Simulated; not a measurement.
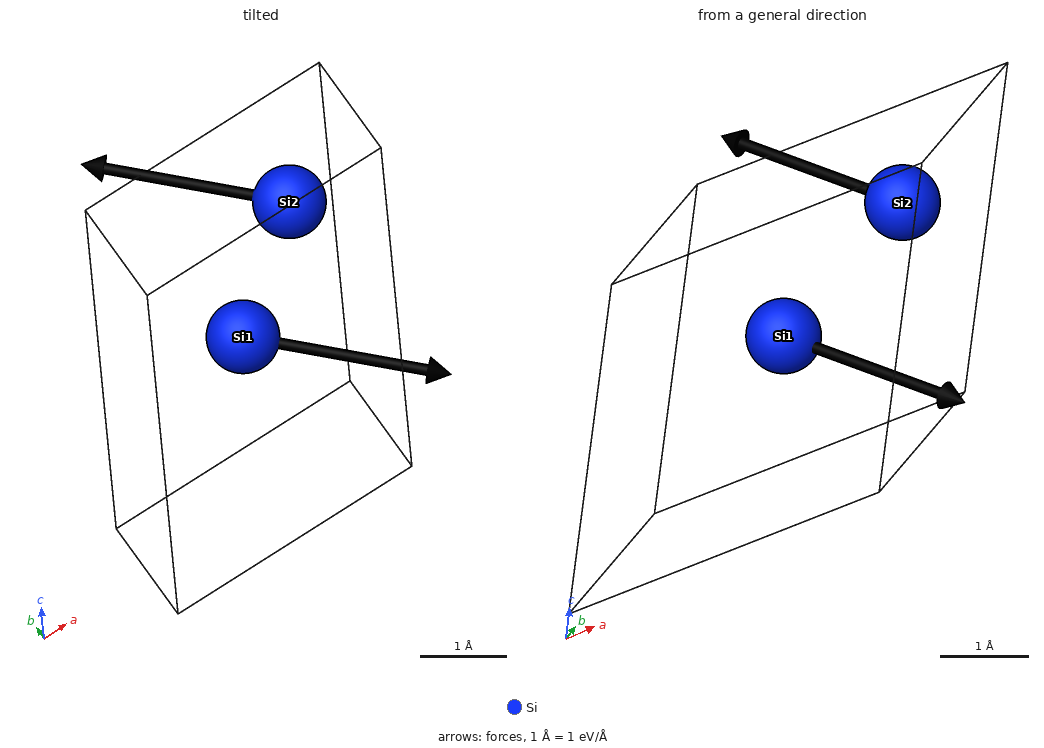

A spheres-only rendering, viewed slightly off an axis and from a general direction. The frame is the simulation cell; atoms at its boundary are shown with their periodic copies. The arrows are the computed forces on the atoms.

System: Si. Theory: DFT r2SCAN, scalar-relativistic, plane waves, PAW. Numerical settings: plane-wave cutoff 500 eV, k-grid 8×8×8, Gaussian smearing of 0.05 eV, no spin polarisation.

> Judging by the arrows, is the geometry relaxed?

No. The atoms still feel forces of up to about 2.1 eV/Å, far above a usual threshold of 0.01 to 0.03 eV/Å.

> Find the atom with the largest force.

Si1 and Si2, about 2.1 eV/Å.

The structure was taken from a measured structure from the Crystallography Open Database. The cell was then strained or its atoms displaced on purpose. The program was used for an electronic-structure calculation on it.

The r2SCAN single point behind this (2 atoms in its input) took 23 s of wall time on one thread of Intel Xeon at 2.5 GHz (Skylake/Cascade Lake), with a peak memory of 0.51 GiB. The host was shared, and the program was a development build.
